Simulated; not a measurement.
# ε₂ of ZnS: r²SCAN, PBEsol and LDA compared

Wurtzite-2H (ZnS) in the hexagonal space group P6₃mc; a = 3.811 Å and c = 6.234 Å. The same cell was run with r²SCAN, PBEsol and LDA on 12 × 12 × 6 k-points with the bands interpolated in between, for independent particles. The plot shows ε₂ for a field across the optic axis.

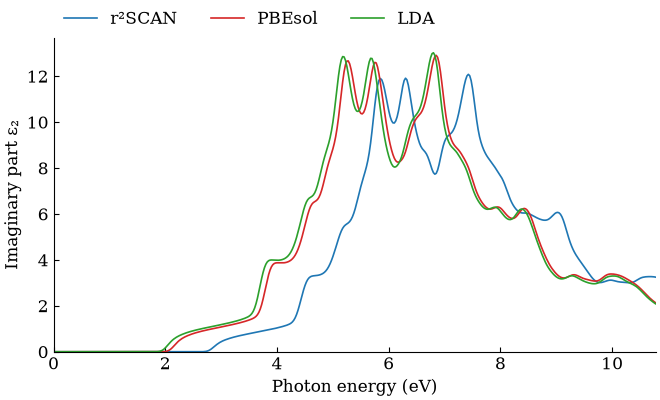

| functional | smallest vertical gap (eV) | ε∞, field across the optic axis | one peak of ε₂ (eV) |
| --- | --- | --- | --- |
| r²SCAN | 2.81 | 5.59 | 7.4 |
| PBEsol | 2.11 | 6.45 | 6.8 |
| LDA | 1.98 | 6.61 | 6.8 |

r²SCAN opens the widest vertical gap, 2.81 eV, 0.83 eV more than LDA, and has the lowest ε∞. Moved up by 0.65 eV, the curve of LDA stays within 11 % of the tallest peak from that of r²SCAN. Excitons are missing, so measured absorption is stronger near its onset. Local fields are left out. All of these functionals as a rule give too small a gap.

Values given without a source come from calculations.

What the underlying runs cost (SCF, optical response and bands, ZnS, 4 atoms, k-mesh 7×7×4, dense mesh 12×12×6), all on 4 threads of Intel Xeon Platinum 8581C at 2.10GHz (Emerald Rapids), shared host:

| level | cutoff | wall time |
| --- | --- | --- |
| PBEsol | 420 eV | 30 s |
| LDA | 420 eV | 29 s |
| r2SCAN | 500 eV | 42 s |
